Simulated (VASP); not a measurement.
# What a core hole does to the Cl K edge of CdCl₂

CdCl₂ in the trigonal space group R3̄m, a = 3.850 Å and c = 17.460 Å. The absorbing Cl atom has three Cd at 2.66 Å as nearest neighbours. VASP computed the Cl K edge with LDA in a repeated cell of 9 atoms, once without a core hole and once with a full core hole. Lines are broadened by 1 eV, and all curves have the same mean over the range drawn.

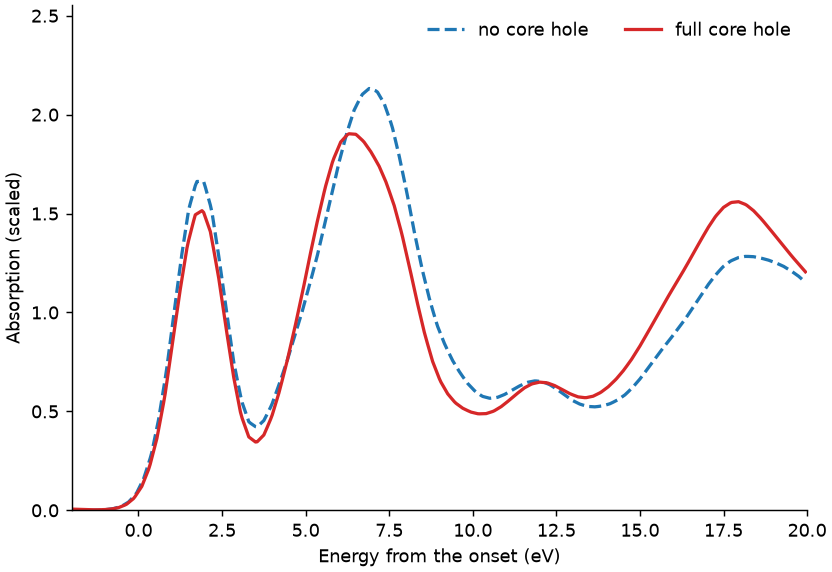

With the hole the first 5 eV of the scaled curve hold 8 % less weight than without it. A strong maximum stays about 1.9 eV after the onset. The absolute energies of the program's axis mean little, so each curve starts at its own onset, where it first reaches 5 % of its greatest height. The holes repeat every 6.2 Å, close enough that they may act on each other.

Run times and hardware (VASP, LDA, CdCl2, 9 atoms, k-mesh 4×4×4, cutoff 400 eV), all on 8 MPI ranks of Intel Xeon 6975P-C (Granite Rapids), shared host:

| run | wall time |
| --- | --- |
| SCF and core-level spectrum, with a core hole | 80 s |
| SCF and core-level spectrum | 69 s |
